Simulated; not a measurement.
# ε₂ of ZnGeP₂ by PBE, r²SCAN and LDA

ZnGeP₂ in the tetragonal space group I4̄2d; a = 5.460 Å and c = 10.760 Å. The same cell was run with PBE, r²SCAN and LDA on 6 × 6 × 6 k-points, for independent particles. The plot shows ε₂ for a field along the optic axis.

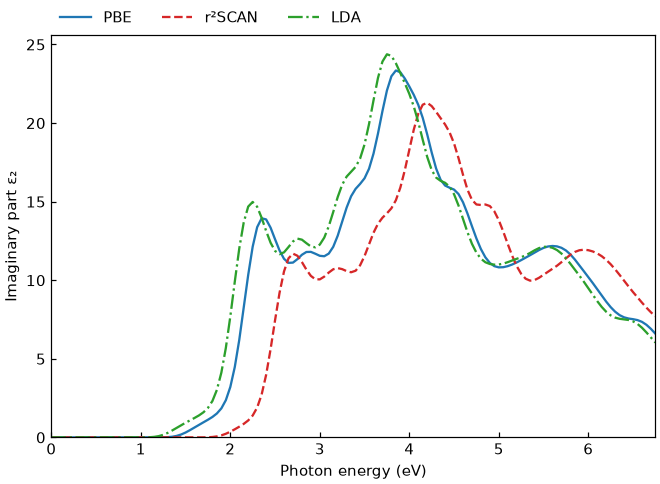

| functional | smallest vertical gap (eV) | ε∞, field along the optic axis | one peak of ε₂ (eV) |
| --- | --- | --- | --- |
| PBE | 1.49 | 12.49 | 3.9 |
| r²SCAN | 1.75 | 10.80 | 4.2 |
| LDA | 1.30 | 13.38 | 3.8 |

r²SCAN opens the widest vertical gap, 1.75 eV, 0.45 eV more than LDA, and has the lowest ε∞. Moved up by 0.45 eV, the curve of LDA stays within 14 % of the tallest peak from that of r²SCAN. Small bumps can be left over from the k-mesh. The attraction between electron and hole is left out; it would move strength to lower energies. Local fields are left out. All of these functionals as a rule give too small a gap.

Values given without a source come from calculations.

What the underlying runs cost (SCF and optical response, ZnGeP2, 8 atoms, k-mesh 6×6×6, dense mesh 6×6×6), all on 4 threads of Arm Neoverse V1, shared host:

| level | cutoff | wall time |
| --- | --- | --- |
| PBE | 420 eV | 1.9 min |
| LDA | 420 eV | 1.9 min |
| r2SCAN | 500 eV | 3.1 min |
